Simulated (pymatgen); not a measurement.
# Simulated X-ray powder pattern of MgZn₂

MgZn₂ (space group P6₃/mmc, No. 194); a = 2.987 Å and c = 13.526 Å (computed by DFT). This is a computed pattern, not a measured one: kinematic X-ray intensities for X-rays of 0.2066 Å from 0° to 12°, with the atoms at rest and neutral spherical atoms. Lines under 1 % of the strongest are left out.

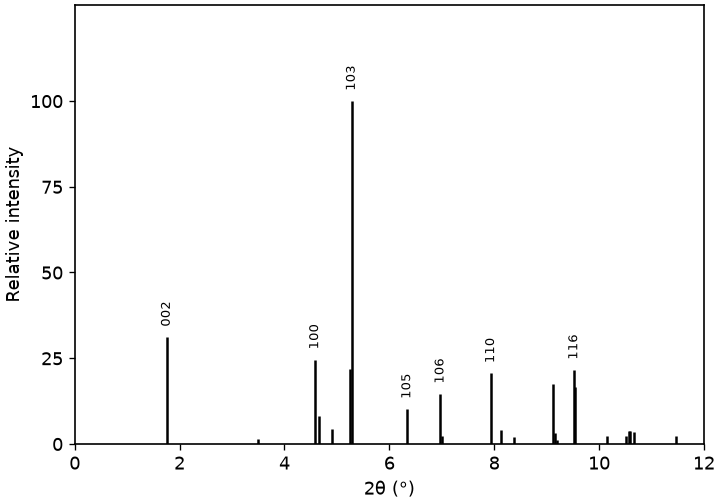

(103) dominates at 2θ = 5.28° (d = 2.244 Å). The next strongest, (002) at 1.75°, reaches 31 % of it. (103) gathers 12 equivalent planes, which helps it to its height in a powder. The lines (002) and (006) are orders of reflection by the same planes, stacked along the long c axis. The first line, (002) at 1.75°, comes from the widest-spaced planes that reflect noticeably, 6.763 Å apart.

The nine strongest lines:

| 2θ (°) | d (Å) | hkl | planes | relative intensity |
| --- | --- | --- | --- | --- |
| 1.75 | 6.763 | 002 | 2 | 31 |
| 4.58 | 2.587 | 100 | 6 | 25 |
| 5.25 | 2.254 | 006 | 2 | 22 |
| 5.28 | 2.244 | 103 | 12 | 100 |
| 6.97 | 1.700 | 106 | 12 | 15 |
| 7.93 | 1.493 | 110 | 6 | 21 |
| 9.12 | 1.300 | 109 | 12 | 18 |
| 9.52 | 1.245 | 116 | 12 | 22 |
| 9.53 | 1.243 | 203 | 12 | 17 |

Measured cost: 0.98 s on 1 thread of Intel Xeon 6975P-C (Granite Rapids), shared host (pymatgen, X-ray powder pattern, MgZn2).
